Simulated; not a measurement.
Al

Input file:

```
crystal:
  lattice:
    - [2.8486, 0.0, 0.0]
    - [-1.4243, 2.4669599652, 0.0]
    - [0.0, 0.0, 8.9756]
  atoms:
    - { symbol: Al, position: [0.0, 0.0, 0.0] }
    - { symbol: Al, position: [0.3333333333, 0.6666666667, 0.25] }
    - { symbol: Al, position: [0.0, 0.0, 0.5] }
    - { symbol: Al, position: [0.6666666667, 0.3333333333, 0.75] }
basis:
  ecutwfc: 420
kpoints:
  mp_grid: { grid: [18, 18, 4] }
hamiltonian:
  xc: pbe
  dispersion: d3bj
scf:
  occupations: { method: gaussian, width: 0.15 }
output:
  forces: true
  stress: true
  eigenvalues: true
  write_density: true
  write_potential: true
  elf: true
  volumetric_format: npy
```

Command:

```sh
dft run input.yaml --threads 2 --pin off --max-ram 4096MiB --backend cpu --events-out ev --progress --plain --runs-dir out
```

Below, planes, directions and counts refer to the conventional cell (a = 2.85 Å, b = 2.85 Å, c = 8.98 Å, α = 90.00°, β = 90.00°, γ = 120.00°).

Space group P6₃/mmc; a structure from a database of computed crystals, not necessarily the ambient phase.

Level of theory: DFT PBE+D3(BJ), scalar-relativistic, plane waves, PAW.

The density is the valence pseudo-density of a PAW calculation; it isn't the true density close to the nuclei.

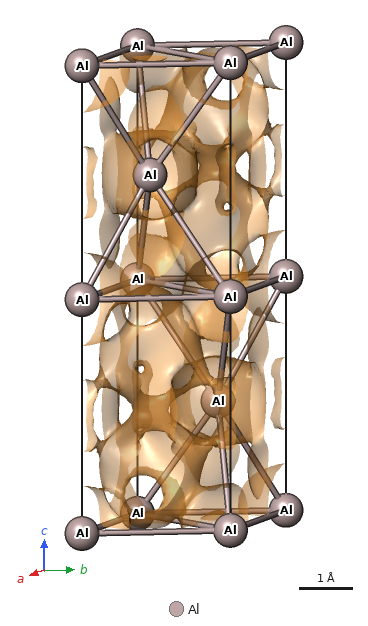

Figure 1. Isosurface of the ELF at 0.55 (orange), seen slightly off an axis. Only the valence region is drawn (cores and ρ < 0.01 e/Å³ removed). Sticks mark near contacts.

Question: Identify the bonds, lone pairs and shells in this picture.

Answer: At this value the surface marks out one network that runs through the whole crystal, counted in one cell of 4 atoms. Regions shared between cells count once. There are no localised bonds or lone pairs at this value. Profiles from the grid: Al–Al (2.78 Å): the ELF peaks at about 0.65 between the atoms. Al–Al (2.85 Å): the ELF peaks at about 0.60 between the atoms.

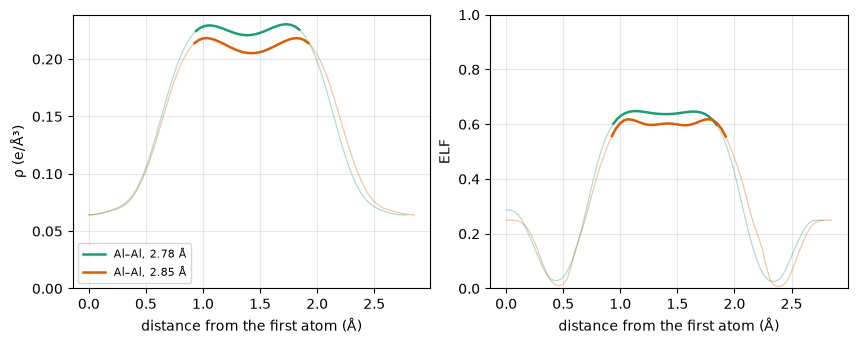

Figure 2. Valence charge density (pseudo) and electron localisation function along straight lines between neighbouring atoms. Thin, pale parts lie inside the atomic spheres.

Question: Compare the contacts.

Answer: Al–Al (2.78 Å): the density is about 0.22 e/Å³ at the midpoint; the ELF peaks at about 0.65 between the atoms.
Al–Al (2.85 Å): ρ at the midpoint is about 0.21 e/Å³; the ELF peaks at about 0.60 between the atoms.

Question: Does the calculation give a band gap?

Answer: It is metallic or semimetallic at this level of theory: no gap opens.

The PBE+D3(BJ) single point behind this (4 atoms in its input) took 2.2 s on 2 threads of Intel Xeon 6975P-C (Granite Rapids), with a peak memory of 0.44 GiB. The host was shared, so the time is rough. The program was a development build.
